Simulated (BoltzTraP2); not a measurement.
# Rb₂O: Seebeck coefficient across the gap

Rb₂O, cubic, space group Fm3̄m (No. 225), with a = 6.534 Å. Bands from the unnamed code with LDA, interpolated and summed by BoltzTraP2 with a constant relaxation time.

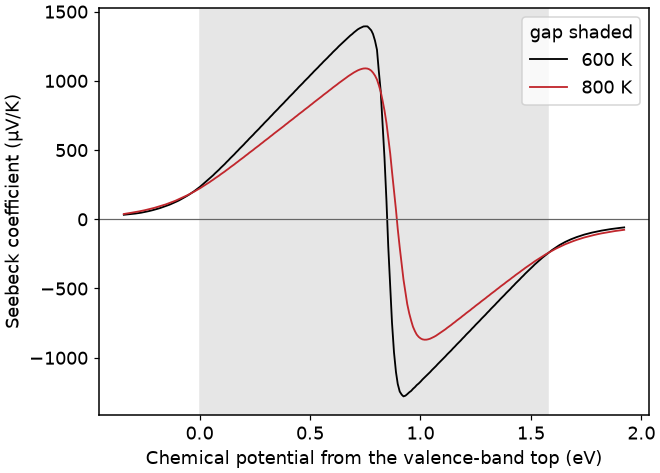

At 600 K S reaches 1393 µV/K on the hole side of the gap and −1280 µV/K on the electron side. It passes through zero at 0.85 eV, where the parts of holes and electrons cancel, close to the middle of the gap. The rule of Goldsmid and Sharp, E_g ≈ 2e|S|T at the largest |S|, gives 1.67 eV; the gap of these bands is 1.58 eV. LDA tends to make gaps too small, and the peaks with them.

Unless a measurement is named, the values are calculated.

Wall times in the study that this comes from, which may hold more runs than are used here (LDA, Rb2O, 3 atoms), all on 2 threads of Arm Neoverse V2, shared host:

| program | run | k-mesh | cutoff | dense mesh | wall time |
| --- | --- | --- | --- | --- | --- |
| unnamed code | cell relaxation | 9×9×9 | 420 eV | – | 13 s |
| unnamed code | SCF, dense-mesh levels and bands, from a saved state | 9×9×9 | 420 eV | 18×18×18 | 17 s |
| BoltzTraP2 | BoltzTraP2 interpolation and integration | – | – | 18×18×18 | 4.5 s |
